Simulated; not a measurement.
# How the atoms sit in GeSe

GeSe in the orthorhombic space group Imm2, with a = 3.908 Å, b = 5.573 Å and c = 4.008 Å. The picture shows the structure after relaxing cell and atoms with PBEsol.

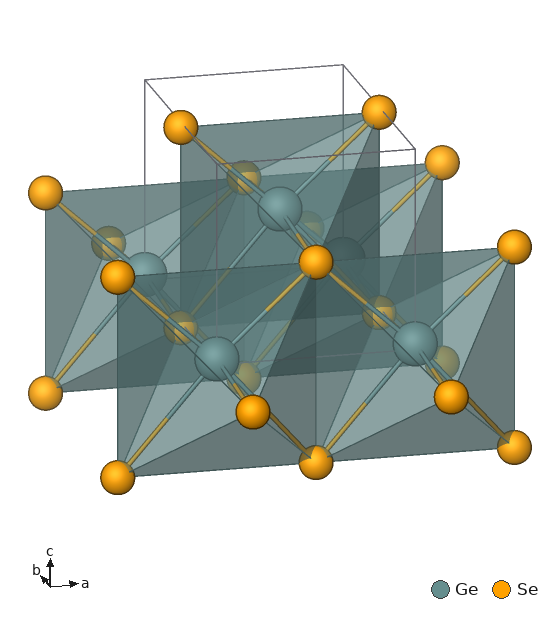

The Ge atoms sit inside the shaded polyhedra. Thin lines mark the conventional cell. Atoms beyond the cell are drawn where they complete the neighbours of those inside.

Around each Ge lie six Se, at the corners of a distorted octahedron, four at 2.65–2.80 Å and two at 2.96 Å. The GeSe₆ octahedra share edges and corners with one another. Each Se is bound to six Ge. Taken together, the bonds run through the whole crystal in three dimensions.

The conventional cell holds 2 formula units in 87.3 Å³, which makes a density of 5.77 g/cm³. Whether GeSe takes this structure at room conditions isn't tested here.

Cost of the run (cell relaxation, PBEsol, GeSe, 2 atoms, k-mesh 12×12×12, cutoff 420 eV): 11 s of wall time on 4 threads of Intel Xeon 6975P-C (Granite Rapids), shared host.
